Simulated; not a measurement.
# The first electron to leave Sc⁵⁺

Sc⁵⁺ stands in [Ne] 3s2 3p4. From which sub-shell is an electron easiest to take? Each removal is a run of its own. The parent's configuration is the lowest that an earlier search found at this level.

The numbers are computed with a radial shooting solver on a logarithmic mesh, Libxc functionals (non-relativistic Kohn-Sham, PBE, spin-polarised, spherical densities, point nucleus; open shells are filled with parallel spins first), except any that are marked as measured or tabulated.

3 further runs of the same task are left out: 3 set aside as unsound or not needed.

## Step 1: What is computed

```
element       : scandium (Z = 21)
charge        : +5
electrons     : 16
configuration : [Ne] 3s2 3p4
```

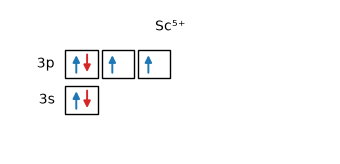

Outer shells as boxes.

In the logs a row gives level, spin channel, occupation and eigenvalue; Etot, Ekin, Encl (electron-nucleus), Eh (Hartree) and Exc are energies, all in hartree; err is the last residual, it the number of iterations.

## Step 2: The parent, Sc⁵⁺

From an earlier run at this level the parent has E = -752.674039 hartree and these outer levels (eV):

| level | occupation | energy (eV) |
| --- | --- | --- |
| 2s up | 1 | -550.80 |
| 2s down | 1 | -550.16 |
| 2p up | 3 | -469.45 |
| 2p down | 3 | -468.51 |
| 3s up | 1 | -126.72 |
| 3s down | 1 | -123.05 |
| 3p up | 3 | -104.66 |
| 3p down | 1 | -101.12 |

## Step 3: Remove 3p: [Ne] 3s2 3p3

Settings of this run:

```text
Z 21
configuration [Ne] 3s2 3p3
relativity non-relativistic
functional pbe,pbe
spin polarised
nucleus point
```

The log of the run:

```text
1s      1   1.0000        -164.73952176
2s      1   1.0000         -21.21281725
2p      1   3.0000         -18.23614066
3s      1   1.0000          -5.46470418
3p      1   3.0000          -4.64206158
1s      2   1.0000        -164.69404919
2s      2   1.0000         -21.17320284
2p      2   3.0000         -18.17931541
3s      2   1.0000          -5.22585012
3p      2   0.0000          -4.41060044
Etot -748.6106945556456
Ekin 748.072775813403
Encl -1714.3616404573577
Eh 253.43518925037733
Exc -35.757019162068374
err 3.7166908789682416e-09
it 14
```

E − E(parent) = 110.57 eV.

## Step 4: Remove 3s: [Ne] 3s1 3p4

Settings of this run:

```text
Z 21
configuration [Ne] 3s1 3p4
relativity non-relativistic
functional pbe,pbe
spin polarised
nucleus point
```

The log of the run:

```text
1s      1   1.0000        -164.74718489
2s      1   1.0000         -21.23130113
2p      1   3.0000         -18.24922190
3s      1   1.0000          -5.47736973
3p      1   3.0000          -4.65359454
1s      2   1.0000        -164.69972127
2s      2   1.0000         -21.18662954
2p      2   3.0000         -18.19317278
3s      2   0.0000          -5.23351552
3p      2   1.0000          -4.41896645
Etot -747.7958017145811
Ekin 747.2603290695916
Encl -1712.582421506061
Eh 253.24531108332036
Exc -35.719020361432
err 4.166247342276187e-09
it 14
```

E − E(parent) = 132.74 eV.

## Step 5: Remove 2p: [He] 2s2 2p5 3s2 3p4

Settings of this run:

```text
Z 21
configuration [He] 2s2 2p5 3s2 3p4
relativity non-relativistic
functional pbe,pbe
spin polarised
nucleus point
```

The log of the run:

```text
1s      1   1.0000        -166.78330853
2s      1   1.0000         -22.44496944
2p      1   3.0000         -19.62138235
3s      1   1.0000          -5.67279245
3p      1   3.0000          -4.85168825
1s      2   1.0000        -166.64262287
2s      2   1.0000         -22.22985256
2p      2   2.0000         -19.36183744
3s      2   1.0000          -5.50946835
3p      2   1.0000          -4.69045916
Etot -734.3908684234282
Ekin 733.8560361965873
Encl -1672.267831097047
Eh 238.31351508896643
Exc -34.2925886119349
err 3.745266326708858e-09
it 14
```

E − E(parent) = 497.51 eV.

## Step 6: Remove 2s: [He] 2s1 2p6 3s2 3p4

Settings of this run:

```text
Z 21
configuration [He] 2s1 2p6 3s2 3p4
relativity non-relativistic
functional pbe,pbe
spin polarised
nucleus point
```

The log of the run:

```text
1s      1   1.0000        -166.46215789
2s      1   1.0000         -22.34372128
2p      1   3.0000         -19.45009102
3s      1   1.0000          -5.66398062
3p      1   3.0000          -4.83679249
1s      2   1.0000        -166.31626762
2s      2   0.0000         -22.10077379
2p      2   3.0000         -19.22048965
3s      2   1.0000          -5.50156531
3p      2   1.0000          -4.68300603
Etot -731.5170591271167
Ekin 730.9838331171234
Encl -1668.2438464915579
Eh 240.09727397199674
Exc -34.35431972467893
err 1.3016653909316871e-10
it 15
```

E − E(parent) = 575.71 eV.

## Step 7: All runs together

| case | final configuration | Δ-SCF (eV) | −ε of the level emptied (eV) |
| --- | --- | --- | --- |
| remove 3p | [Ne] 3s2 3p3 | 110.57 | 101.12 |
| remove 3s | [Ne] 3s1 3p4 | 132.74 | 123.05 |
| remove 2p | [He] 2s2 2p5 3s2 3p4 | 497.51 | 468.51 |
| remove 2s | [He] 2s1 2p6 3s2 3p4 | 575.71 | 550.16 |

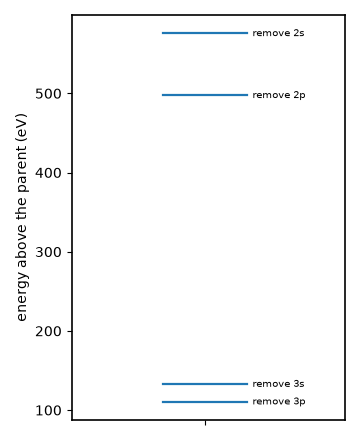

Cost of each removal (blue) and rearrangement (red).

The 3p electron leaves first, at 110.57 eV; the next cheapest, 3s, costs 132.74 eV. 3p is also the highest occupied level of the parent. NIST lists 110.68 eV (semi-empirical), between the same two configurations. Open shells are spherical and high-spin; term and fine-structure splittings are not resolved.

Time and hardware: 5 timed runs behind this took 0.06 to 0.07 s of wall time each (median 0.07 s), on one thread (processor not recorded).
